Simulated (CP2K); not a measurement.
# Single-point calculation, with input and output: AuTe₂Cl

AuTe₂Cl (Cmcm, 8 atoms in the cell), computed with DFT, PBE, Gaussian and plane waves, basis DZVP-MOLOPT-SR-GTH, GTH potentials (CP2K 2026.2).

The structure derives from an entry of the Crystallography Open Database. The geometry comes from this level: r2scan-rvv10.

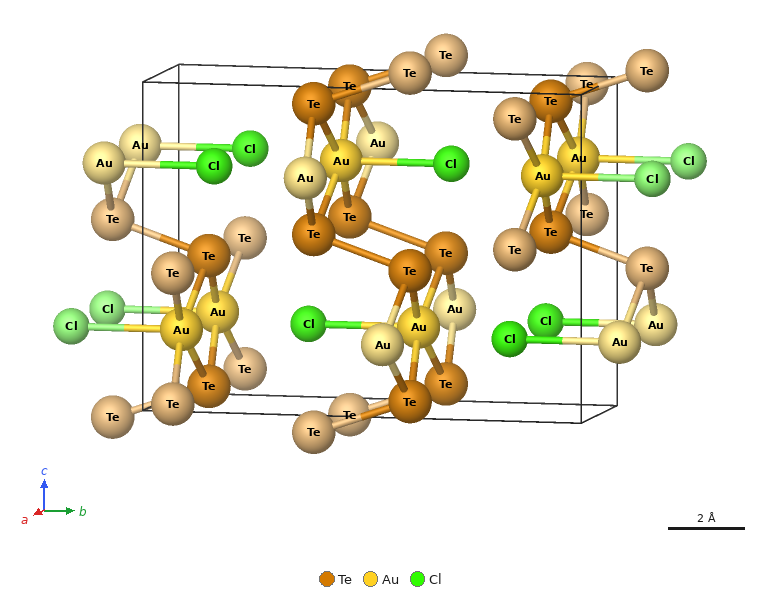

*The structure as given in the input (ball-and-stick view of the cell 2 times as large as that of the calculation, set on its symmetry axes, seen slightly off an axis; neighbours outside the cell are drawn fainter). An atom can appear more than once, as a periodic image.*

Input file
```
&GLOBAL
 PROJECT run
 RUN_TYPE ENERGY_FORCE
 PRINT_LEVEL LOW
&END GLOBAL
&FORCE_EVAL
 METHOD QS
 STRESS_TENSOR ANALYTICAL
 &DFT
  BASIS_SET_FILE_NAME BASIS_MOLOPT
  POTENTIAL_FILE_NAME GTH_POTENTIALS
  &QS
   EXTRAPOLATION USE_GUESS
  &END QS
  &MGRID
   CUTOFF 350
   REL_CUTOFF 50
  &END MGRID
  &XC
   &XC_FUNCTIONAL PBE
   &END XC_FUNCTIONAL
  &END XC
  &KPOINTS
   SCHEME MONKHORST-PACK 5 5 3
   SYMMETRY F
   FULL_GRID F
  &END KPOINTS
  &SCF
   ADDED_MOS 14
   EPS_SCF 1e-6
   MAX_SCF 80
   &DIAGONALIZATION
   &END DIAGONALIZATION
   &MIXING
    METHOD BROYDEN_MIXING
    ALPHA 0.3
   &END MIXING
   &SMEAR
    METHOD FERMI_DIRAC
    ELECTRONIC_TEMPERATURE [K] 232
   &END SMEAR
   &PRINT
    &ITERATION_INFO
    &END ITERATION_INFO
   &END PRINT
  &END SCF
  &PRINT
   &BAND_STRUCTURE
    FILE_NAME bands.bs
    ADDED_MOS 6
    &KPOINT_SET
     UNITS B_VECTOR
     SPECIAL_POINT 0.00000000 0.00000000 0.00000000
     NPOINTS 0
    &END KPOINT_SET
    &KPOINT_SET
     UNITS B_VECTOR
     SPECIAL_POINT -0.50000000 0.50000000 0.00000000
     NPOINTS 0
    &END KPOINT_SET
    &KPOINT_SET
     UNITS B_VECTOR
     SPECIAL_POINT -0.27848607 0.72151393 0.00000000
     NPOINTS 0
    &END KPOINT_SET
    &KPOINT_SET
     UNITS B_VECTOR
     SPECIAL_POINT 0.27848607 0.27848607 0.00000000
     NPOINTS 0
    &END KPOINT_SET
    &KPOINT_SET
     UNITS B_VECTOR
     SPECIAL_POINT 0.00000000 0.00000000 0.50000000
     NPOINTS 0
    &END KPOINT_SET
    &KPOINT_SET
     UNITS B_VECTOR
     SPECIAL_POINT 0.27848607 0.27848607 0.50000000
     NPOINTS 0
    &END KPOINT_SET
    &KPOINT_SET
     UNITS B_VECTOR
     SPECIAL_POINT -0.27848607 0.72151393 0.50000000
     NPOINTS 0
    &END KPOINT_SET
    &KPOINT_SET
     UNITS B_VECTOR
     SPECIAL_POINT -0.50000000 0.50000000 0.50000000
     NPOINTS 0
    &END KPOINT_SET
    &KPOINT_SET
     UNITS B_VECTOR
     SPECIAL_POINT 0.00000000 0.50000000 0.00000000
     NPOINTS 0
    &END KPOINT_SET
    &KPOINT_SET
     UNITS B_VECTOR
     SPECIAL_POINT -0.30000000 0.30000000 0.00000000
     NPOINTS 0
    &END KPOINT_SET
    &KPOINT_SET
     UNITS B_VECTOR
     SPECIAL_POINT 0.25000000 0.00000000 0.00000000
     NPOINTS 0
    &END KPOINT_SET
    &KPOINT_SET
     UNITS B_VECTOR
     SPECIAL_POINT 0.00000000 0.25000000 0.00000000
     NPOINTS 0
    &END KPOINT_SET
    &KPOINT_SET
     UNITS B_VECTOR
     SPECIAL_POINT 0.00000000 0.00000000 0.25000000
     NPOINTS 0
    &END KPOINT_SET
    &KPOINT_SET
     UNITS B_VECTOR
     SPECIAL_POINT 0.25000000 0.25000000 0.00000000
     NPOINTS 0
    &END KPOINT_SET
    &KPOINT_SET
     UNITS B_VECTOR
     SPECIAL_POINT 0.25000000 0.00000000 0.25000000
     NPOINTS 0
    &END KPOINT_SET
    &KPOINT_SET
     UNITS B_VECTOR
     SPECIAL_POINT 0.00000000 0.25000000 0.25000000
     NPOINTS 0
    &END KPOINT_SET
    &KPOINT_SET
     UNITS B_VECTOR
     SPECIAL_POINT 0.25000000 0.25000000 0.25000000
     NPOINTS 0
    &END KPOINT_SET
   &END BAND_STRUCTURE
  &END PRINT
 &END DFT
 &SUBSYS
  &CELL
   A 6.33161974 0.00000000 0.00000000
   B -5.03630906 3.83731671 0.00000000
   C 0.00000000 0.00000000 8.79992930
  &END CELL
  &COORD
   SCALED
   Te 0.39018585 0.60981415 0.05093014
   Te 0.60981415 0.39018585 0.55093014
   Te 0.60981415 0.39018585 0.94906986
   Te 0.39018585 0.60981415 0.44906986
   Au 0.91194021 0.08805979 0.25000000
   Au 0.08805979 0.91194021 0.75000000
   Cl 0.16283684 0.83716316 0.25000000
   Cl 0.83716316 0.16283684 0.75000000
  &END COORD
  &KIND Te
   BASIS_SET DZVP-MOLOPT-SR-GTH
   POTENTIAL GTH-PBE
  &END KIND
  &KIND Au
   BASIS_SET DZVP-MOLOPT-SR-GTH
   POTENTIAL GTH-PBE
  &END KIND
  &KIND Cl
   BASIS_SET DZVP-MOLOPT-SR-GTH
   POTENTIAL GTH-PBE
  &END KIND
 &END SUBSYS
 &PRINT
  &STRESS_TENSOR
  &END STRESS_TENSOR
  &FORCES
  &END FORCES
 &END PRINT
&END FORCE_EVAL
```

Launched with:
```bash
cp2k.psmp -i run.inp
```

The program's output
```
4q97np

 CP2K| version string:                                       CP2K version 2026.2
 CP2K|            -lib tblite libvori libbqb
 CP2K| Input file name                                                   run.inp

 GLOBAL| Force Environment number                                              1
 GLOBAL| Cholesky decomposition library                                ScaLAPACK
 GLOBAL| Direct generalized diagonalization requested                          F
 GLOBAL| Matrix multiplication library                                 ScaLAPACK

 GENERATE|  Preliminary Number of Bonds generated:                             0
 GENERATE|  Achieved consistency in connectivity generation.

 *******************************************************************************
 *******************************************************************************
 **                                                                           **
 **     #####                         ##              ##                      **
 **    ##   ##            ##          ##              ##                      **
 **   ##     ##                       ##            ######                    **
 **   ##     ##  ##   ##  ##   #####  ##  ##   ####   ##    #####    #####    **
 **   ##     ##  ##   ##  ##  ##      ## ##   ##      ##   ##   ##  ##   ##   **
 **   ##  ## ##  ##   ##  ##  ##      ####     ###    ##   ######   ######    **
 **    ##  ###   ##   ##  ##  ##      ## ##      ##   ##   ##       ##        **
 **     #######   #####   ##   #####  ##  ##  ####    ##    #####   ##        **
 **           ##                                                    ##        **
 **                                                                           **
 **                                                ... make the atoms dance   **
 **                                                                           **
 **                      J. Chem. Phys. 152, 194103 (2020)                    **
 **                                                                           **
 *******************************************************************************

 TOTAL NUMBERS AND MAXIMUM NUMBERS

  Total number of            - Atomic kinds:                                   3
                             - Atoms:                                          8
                             - Shell sets:                                     8
                             - Shells:                                        44
                             - Primitive Cartesian functions:                 38
                             - Cartesian basis functions:                    144
                             - Spherical basis functions:                    128

  Maximum angular momentum of- Orbital basis functions:                        3
                             - Local part of the GTH pseudopotential:          0
                             - Non-local part of the GTH pseudopotential:      4

 SCF PARAMETERS         Density guess:                                    ATOMIC
                        --------------------------------------------------------
                        max_scf:                                              80
                        max_scf_history:                                       0
                        max_diis:                                              4
                        --------------------------------------------------------
                        eps_scf:                                        1.00E-06
                        eps_scf_history:                                0.00E+00
                        eps_diis:                                       1.00E-01
                        eps_eigval:                                     1.00E-05
                        --------------------------------------------------------
                        level_shift [a.u.]:                             0.000000
                        added MOs                                        14    0
                        --------------------------------------------------------
                        Mixing method:                            BROYDEN_MIXING
                                                charge density mixing in g-space
                        --------------------------------------------------------
                        Smear method:                                FERMI_DIRAC
                        Electronic temperature [K]:                        232.0
                        Electronic temperature [a.u.]:                  7.35E-04
                        Accuracy threshold:                             1.00E-10
                        --------------------------------------------------------
                        No outer SCF

 Extrapolation method: initial_guess

 Number of electrons:                                                         60
 Number of occupied orbitals:                                                 30
 Number of molecular orbitals:                                                44

 Number of orbital functions:                                                128
 Number of independent orbital functions:                                    128

 SCF WAVEFUNCTION OPTIMIZATION

  ------------------------------------------------------------------------------
     1 NoMix/Diag. 0.30E+00    1.1     0.59971627      -129.3711590292 -1.29E+02
     2 Broy./Diag. 0.30E+00    1.6     0.18880773      -130.9704030081 -1.60E+00
     3 Broy./Diag. 0.30E+00    1.6     0.07588378      -129.6298879985  1.34E+00
     4 Broy./Diag. 0.30E+00    1.6     0.01991697      -129.4279310331  2.02E-01
     5 Broy./Diag. 0.30E+00    1.6     0.00853150      -129.1970770205  2.31E-01
     6 Broy./Diag. 0.30E+00    1.6     0.00255696      -129.1240535805  7.30E-02
     7 Broy./Diag. 0.30E+00    1.6     0.00188646      -129.1289904284 -4.94E-03
     8 Broy./Diag. 0.30E+00    1.6     0.00119071      -129.1355696207 -6.58E-03
     9 Broy./Diag. 0.30E+00    1.6     0.00001785      -129.1399610872 -4.39E-03
    10 Broy./Diag. 0.30E+00    1.6     0.00004007      -129.1397346771  2.26E-04
    11 Broy./Diag. 0.30E+00    1.6     0.00000379      -129.1394007817  3.34E-04
    12 Broy./Diag. 0.30E+00    1.6     0.00000304      -129.1394061958 -5.41E-06
    13 Broy./Diag. 0.30E+00    1.6     0.00000089      -129.1394329653 -2.68E-05

  *** SCF run converged in    13 steps ***

  Electronic density on regular grids:        -59.9999999991        0.0000000009
  Core density on regular grids:               59.9999999886       -0.0000000114
  Total charge density on r-space grids:       -0.0000000105
  Total charge density g-space grids:          -0.0000000105

  Overlap energy of the core charge distribution:               0.00000007186570
  Self energy of the core charge distribution:               -253.78056075153017
  Core Hamiltonian energy:                                     66.63745033231845
  Hartree energy:                                              81.58249052831846
  Exchange-correlation energy:                                -23.57875717991570
  Electronic entropic energy:                                  -0.00005596623777
  Fermi energy:                                                 0.19660736690326

  Total energy:                                              -129.13943296526213
  Total energy (extrapolated to T->0):                       -129.13940498214325

 KPOINTS| Band Structure Calculation
 KPOINTS| Number of k-point sets                                              17
 KPOINTS| Number of added MOs/bands                                            6
 KPOINTS| Number of k-points in set    1                                       1
 KPOINTS| In units of b-vector [2pi/Bohr]
 KPOINTS| Special point     1 not specifi     0.000000     0.000000     0.000000
 KPOINTS| Time for k-point line                                            0.010
 KPOINTS| Number of k-points in set    2                                       1
 KPOINTS| In units of b-vector [2pi/Bohr]
 KPOINTS| Special point     1 not specifi    -0.500000     0.500000     0.000000
 KPOINTS| Time for k-point line                                            0.010
 KPOINTS| Number of k-points in set    3                                       1
 KPOINTS| In units of b-vector [2pi/Bohr]
 KPOINTS| Special point     1 not specifi    -0.278486     0.721514     0.000000
 KPOINTS| Time for k-point line                                            0.010
 KPOINTS| Number of k-points in set    4                                       1
 KPOINTS| In units of b-vector [2pi/Bohr]
 KPOINTS| Special point     1 not specifi     0.278486     0.278486     0.000000
 KPOINTS| Time for k-point line                                            0.010
 KPOINTS| Number of k-points in set    5                                       1
 KPOINTS| In units of b-vector [2pi/Bohr]
 KPOINTS| Special point     1 not specifi     0.000000     0.000000     0.500000
 KPOINTS| Time for k-point line                                            0.010
 KPOINTS| Number of k-points in set    6                                       1
 KPOINTS| In units of b-vector [2pi/Bohr]
 KPOINTS| Special point     1 not specifi     0.278486     0.278486     0.500000
 KPOINTS| Time for k-point line                                            0.010
 KPOINTS| Number of k-points in set    7                                       1
 KPOINTS| In units of b-vector [2pi/Bohr]
 KPOINTS| Special point     1 not specifi    -0.278486     0.721514     0.500000
 KPOINTS| Time for k-point line                                            0.010
 KPOINTS| Number of k-points in set    8                                       1
 KPOINTS| In units of b-vector [2pi/Bohr]
 KPOINTS| Special point     1 not specifi    -0.500000     0.500000     0.500000
 KPOINTS| Time for k-point line                                            0.010
 KPOINTS| Number of k-points in set    9                                       1
 KPOINTS| In units of b-vector [2pi/Bohr]
 KPOINTS| Special point     1 not specifi     0.000000     0.500000     0.000000
 KPOINTS| Time for k-point line                                            0.010
 KPOINTS| Number of k-points in set   10                                       1
 KPOINTS| In units of b-vector [2pi/Bohr]
 KPOINTS| Special point     1 not specifi    -0.300000     0.300000     0.000000
 KPOINTS| Time for k-point line                                            0.010
 KPOINTS| Number of k-points in set   11                                       1
 KPOINTS| In units of b-vector [2pi/Bohr]
 KPOINTS| Special point     1 not specifi     0.250000     0.000000     0.000000
 KPOINTS| Time for k-point line                                            0.010
 KPOINTS| Number of k-points in set   12                                       1
 KPOINTS| In units of b-vector [2pi/Bohr]
 KPOINTS| Special point     1 not specifi     0.000000     0.250000     0.000000
 KPOINTS| Time for k-point line                                            0.010
 KPOINTS| Number of k-points in set   13                                       1
 KPOINTS| In units of b-vector [2pi/Bohr]
 KPOINTS| Special point     1 not specifi     0.000000     0.000000     0.250000
 KPOINTS| Time for k-point line                                            0.010
 KPOINTS| Number of k-points in set   14                                       1
 KPOINTS| In units of b-vector [2pi/Bohr]
 KPOINTS| Special point     1 not specifi     0.250000     0.250000     0.000000
 KPOINTS| Time for k-point line                                            0.010
 KPOINTS| Number of k-points in set   15                                       1
 KPOINTS| In units of b-vector [2pi/Bohr]
 KPOINTS| Special point     1 not specifi     0.250000     0.000000     0.250000
 KPOINTS| Time for k-point line                                            0.010
 KPOINTS| Number of k-points in set   16                                       1
 KPOINTS| In units of b-vector [2pi/Bohr]
 KPOINTS| Special point     1 not specifi     0.000000     0.250000     0.250000
 KPOINTS| Time for k-point line                                            0.010
 KPOINTS| Number of k-points in set   17                                       1
 KPOINTS| In units of b-vector [2pi/Bohr]
 KPOINTS| Special point     1 not specifi     0.250000     0.250000     0.250000
 KPOINTS| Time for k-point line                                            0.010

 ENERGY| Total FORCE_EVAL ( QS ) energy [hartree]           -129.139448718453849

 FORCES| Atomic forces [hartree/bohr]
 FORCES|   Atom     x               y               z               |f|
 FORCES|      1 -7.58811481E-03  2.56143492E-03 -1.06469565E-02   1.33228420E-02
 FORCES|      2  7.58812569E-03 -2.56144402E-03 -1.06469382E-02   1.33228353E-02
 FORCES|      3  7.58811844E-03 -2.56142514E-03  1.06469781E-02   1.33228594E-02
 FORCES|      4 -7.58812298E-03  2.56142796E-03  1.06469783E-02   1.33228627E-02
 FORCES|      5  3.62800731E-03 -1.22464498E-03  6.14706519E-08   3.82912423E-03
 FORCES|      6 -3.62803029E-03  1.22466997E-03  5.88616747E-08   3.82915399E-03
 FORCES|      7  1.05379650E-03 -3.55735397E-04 -8.77956928E-08   1.11222064E-03
 FORCES|      8 -1.05377994E-03  3.55716717E-04 -9.44352209E-08   1.11219897E-03
 FORCES| Sum    -7.05774536E-11  4.17523188E-11 -2.54865131E-10
 FORCES| Total atomic force                                       2.67732457E-10

 STRESS| Analytical stress tensor [bar]
 STRESS|                        x                   y                   z
 STRESS|      x        3.66415214781E+04   7.56255570056E+03  -5.88483887609E-03
 STRESS|      y        7.56255570056E+03   5.64924895249E+04   1.14423436349E-02
 STRESS|      z       -5.88483887609E-03   1.14423436349E-02   4.73138531823E+04
 STRESS| 1/3 Trace                                             4.68159547284E+04
 STRESS| Determinant                                           9.52323073626E+13

 STRESS| Eigenvectors and eigenvalues of the analytical stress tensor [bar]
 STRESS|                        1                   2                   3
 STRESS| Eigenvalues   3.40887250982E+04   4.73138531823E+04   5.90452859047E+04
 STRESS|      x           0.947475809566     -0.000000905887      0.319827438296
 STRESS|      y          -0.319827438297     -0.000000500240      0.947475809566
 STRESS|      z           0.000000698316      0.999999999999      0.000000763693
```

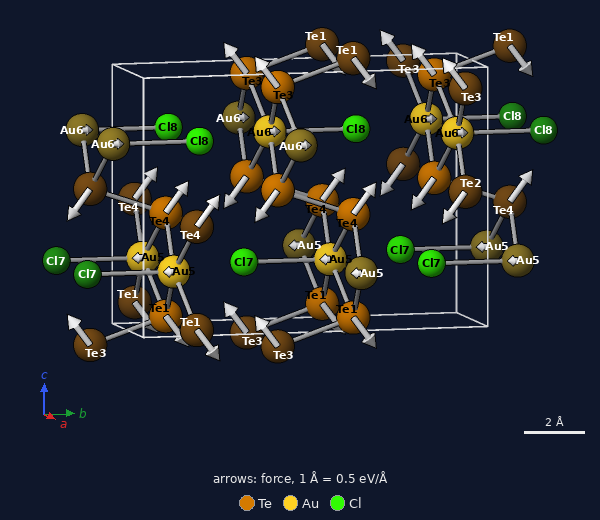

*Forces on the atoms as white arrows (ball-and-stick view of the cell 2 times as large as that of the calculation, set on its symmetry axes, seen slightly off an axis; neighbours outside the cell are drawn fainter; atoms are numbered from 1 in the order of the input).*

The largest act on all 4 Te atoms (0.69 eV/Å). The geometry is not a stationary point of this energy.

Summary

```json
{"quantity": "outcome", "value": "converged"}
{"quantity": "space group (tolerance 0.01 Å)", "value": "Cmcm (63)"}
{"quantity": "electrons treated", "value": "60"}
{"quantity": "free energy", "value": "−3514.0634 eV"}
{"quantity": "band gap", "value": "none (metallic)"}
{"quantity": "pressure", "value": "4.68 GPa"}
{"quantity": "largest force (length of the vector)", "value": "0.685 eV/Å"}
{"quantity": "hardware", "value": "2 threads of Arm Neoverse V1, 24 GiB of memory available, shared host"}
{"quantity": "wall time", "value": "25 s (CPU time 45 s)"}
{"quantity": "peak memory", "value": "0.53 GiB"}
```

Notes

Spin–orbit coupling is left out, which matters for Au.
